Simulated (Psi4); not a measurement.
# OF2 (oxygen difluoride) at B3LYP/6-31G(d) (spherical functions)

What is the vertical singlet–triplet gap of OF2 (oxygen difluoride) at B3LYP/6-31G* (spherical functions)? Input form: a Python script.

The results are computed with Psi4 1.11.

**What was measured.**

NIST CCCBDB quotes, for the gas: dipole moment 0.3 D.

The results are compared with them further down.

### Step 1. The structure to begin with

OF2: 3 atoms, total charge 0, spin state singlet. As SMILES, `FOF`. The shape is that of a PBE0-D4/def2-TZVP optimisation.

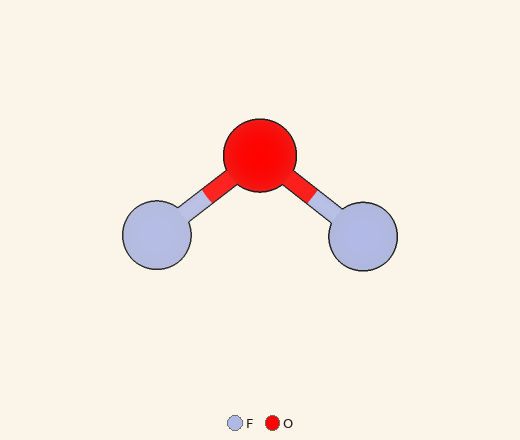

Viewed from a chosen angle; fluorine light blue, oxygen red.

### Step 2. Energy and gradient at B3LYP/6-31G(d) (spherical functions)

job.py reads:

```python
import psi4

psi4.set_memory('2200 MB')
psi4.set_num_threads(1)
psi4.core.set_output_file('f2o.out', False)

mol = psi4.geometry("""
0 1
F      1.80145702    -0.64243129     0.92269657
O      0.00098266     1.06563546     0.11723861
F     -1.80243967    -0.42322306    -1.03993518
units bohr
symmetry c1
""")

psi4.set_options({
    'basis': '6-31G*',
    'puream': True,
    'e_convergence': 1e-09,
    'd_convergence': 1e-08,
    'scf_type': 'pk',
    'dft_radial_points': 99,
    'dft_spherical_points': 590,
})

result, w = psi4.gradient('b3lyp', return_wfn=True)
print('gradient / Eh bohr^-1')
print(result.np.round(6))
print(f'energy = {w.energy():.10f} Eh')
```

Started as:

```bash
$ python job.py
```

f2o.out:

```text
[...]
  Running in c1 symmetry.
[...]
  Nuclear repulsion =   74.899326465637344
[...]
  Multiplicity = 1
[...]
  Nalpha       = 13
  Nbeta        = 13
[...]
    Number of basis functions: 42
[...]
   @RKS iter   1:  -274.61636881151134   -3.42332e-01   6.89560e-03 ADIIS/DIIS
[...]
   @RKS iter  11:  -274.64402016283287   -5.68434e-14   6.12788e-10 DIIS
[...]
    Orbital Energies [Eh]
    ---------------------
    Doubly Occupied:
       1A    -24.769023     2A    -24.769007     3A    -19.357896
       4A     -1.347354     5A     -1.227359     6A     -0.931416
       7A     -0.616668     8A     -0.569539     9A     -0.545422
      10A     -0.450148    11A     -0.436072    12A     -0.431086
      13A     -0.322855
[...]
  @RKS Final Energy:  -274.64402016283287
   => Energetics <=
    Nuclear Repulsion Energy =             74.8993264656373441
    One-Electron Energy =                -530.5219165344653902
    Two-Electron Energy =                 204.6991434321930399
    DFT Exchange-Correlation Energy =     -23.7205735261978390
    Empirical Dispersion Energy =           0.0000000000000000
    VV10 Nonlocal Energy =                  0.0000000000000000
    Total Energy =                       -274.6440201628328737
[...]
 Multipole Moments:
 ------------------------------------------------------------------------------------
     Multipole            Electronic (a.u.)      Nuclear  (a.u.)        Total (a.u.)
 ------------------------------------------------------------------------------------
 L = 1.  Multiply by 2.5417464519 to convert [e a0] to [Debye]
 Dipole X            :         -0.0220263            0.0256463            0.0036199
 Dipole Y            :         -0.4106239            0.4778271            0.0672032
 Dipole Z            :         -0.0000000            0.0000000           -0.0000000
 Magnitude           :                                                    0.0673007
[...]
  -Total Gradient:
     Atom            X                  Y                   Z
    ------   -----------------  -----------------  -----------------
       1       -0.017638182642     0.013865528720     0.000000000000
       2       -0.001378004339    -0.025775349269    -0.000000000000
       3        0.019015353466     0.011894322494    -0.000000000000
[...]
```

On the terminal:

```text
gradient / Eh bohr^-1
[[-0.017638  0.013866  0.      ]
 [-0.001378 -0.025775 -0.      ]
 [ 0.019015  0.011894 -0.      ]]
energy = -274.6440201628 Eh
```

It took 13 s on 1 thread of Intel Xeon at 2.50GHz (Skylake/Cascade Lake), shared host; peak memory 0.4 GiB.

### Step 3. The triplet, same level

run.py reads:

```python
import psi4

psi4.set_memory('2200 MB')
psi4.set_num_threads(1)
psi4.set_output_file('run.log', False)

m = psi4.geometry("""
0 3
F      0.953290    -0.339960     0.488270
O      0.000520     0.563910     0.062040
F     -0.953810    -0.223960    -0.550310
symmetry c1
""")

options = {'basis': '6-31G*', 'reference': 'uks', 'puream': True, 'e_convergence': 1e-09, 'd_convergence': 1e-08, 'scf_type': 'pk', 'dft_radial_points': 99, 'dft_spherical_points': 590, 'maxiter': 100}
psi4.set_options(options)

e = psi4.gradient("B3LYP")
print('gradient / Eh bohr^-1')
print(e.np.round(6))
```

Started as:

```bash
$ python run.py
```

run.log:

```text
[...]
  Running in c1 symmetry.
[...]
  Nuclear repulsion =   74.899326329014286
[...]
  Multiplicity = 3
[...]
  Nalpha       = 14
  Nbeta        = 12
[...]
    Number of basis functions: 42
[...]
   @UKS iter   1:  -274.48145149745892   -2.07414e-01   7.50085e-03 DIIS/ADIIS
[...]
   @UKS iter  13:  -274.51411852501792   -5.11591e-13   5.70918e-09 DIIS
[...]
   @S^2 Observed:                2.008263291E+00
[...]
    Orbital Energies [Eh]
    ---------------------
    Alpha Occupied:
       1A    -24.741682     2A    -24.741651     3A    -19.369475
       4A     -1.353145     5A     -1.224226     6A     -0.966563
       7A     -0.625963     8A     -0.598073     9A     -0.583971
      10A     -0.455833    11A     -0.434409    12A     -0.421799
      13A     -0.371462    14A     -0.185691
    Alpha Virtual:
      15A     -0.056871    16A      0.767271    17A      0.773536
      18A      0.786271    19A      0.969348    20A      1.065599
      21A      1.154796    22A      1.179800    23A      1.179843
      24A      1.207994    25A      1.307688    26A      1.428008
[...]
  @UKS Final Energy:  -274.51411852501792
   => Energetics <=
    Nuclear Repulsion Energy =             74.8993263290142863
    One-Electron Energy =                -530.7468951692274004
    Two-Electron Energy =                 205.0973102413532274
    DFT Exchange-Correlation Energy =     -23.7638599261580374
    Empirical Dispersion Energy =           0.0000000000000000
    VV10 Nonlocal Energy =                  0.0000000000000000
    Total Energy =                       -274.5141185250179205
[...]
 Multipole Moments:
 ------------------------------------------------------------------------------------
     Multipole            Electronic (a.u.)      Nuclear  (a.u.)        Total (a.u.)
 ------------------------------------------------------------------------------------
 L = 1.  Multiply by 2.5417464519 to convert [e a0] to [Debye]
 Dipole X            :         -0.0120895            0.0256463            0.0135568
 Dipole Y            :         -0.2267243            0.4778271            0.2511029
 Dipole Z            :         -0.0000000           -0.0000000           -0.0000000
 Magnitude           :                                                    0.2514686
[...]
  -Total Gradient:
     Atom            X                  Y                   Z
    ------   -----------------  -----------------  -----------------
       1       -0.161606953275     0.072048909588     0.000000000000
       2       -0.006876204422    -0.126469818770    -0.000000000000
       3        0.168482256874     0.054404166296     0.000000000000
[...]
```

The script printed:

```text
gradient / Eh bohr^-1
[[-0.161607  0.072049  0.      ]
 [-0.006876 -0.12647  -0.      ]
 [ 0.168482  0.054404  0.      ]]
```

Wall time 20 s (1 thread of Intel Xeon at 2.50GHz (Skylake/Cascade Lake), shared host); peak memory 0.4 GiB.

### Step 4. What came out

Level: B3LYP/6-31G* (spherical functions).

```
                                        quantity          value
                           singlet: total energy  -274.64402 Eh
                          singlet: dipole moment         0.17 D
                            singlet: HOMO energy       -8.79 eV
                            singlet: LUMO energy       -1.76 eV
                          singlet: HOMO–LUMO gap        7.02 eV
               singlet: largest force on an atom     1.327 eV/Å
                           triplet: total energy  -274.51412 Eh
                          triplet: dipole moment         0.64 D
     triplet: HOMO energy (highest over α and β)       -5.05 eV
                                   triplet: ⟨S²⟩          2.008
               triplet: largest force on an atom     9.104 eV/Å
vertical energy of the triplet above the singlet       3.535 eV
```

In words: At this shape the triplet lies 3.53 eV (82 kcal/mol) above the singlet. The largest force (singlet) is 1.33 eV/Å: the shape isn't a stationary point for this species at this level. At B3LYP/6-31G*: Experiment gives 0.30 D for the dipole moment (NIST CCCBDB), so the computed value is 0.13 D (43 %) too low.
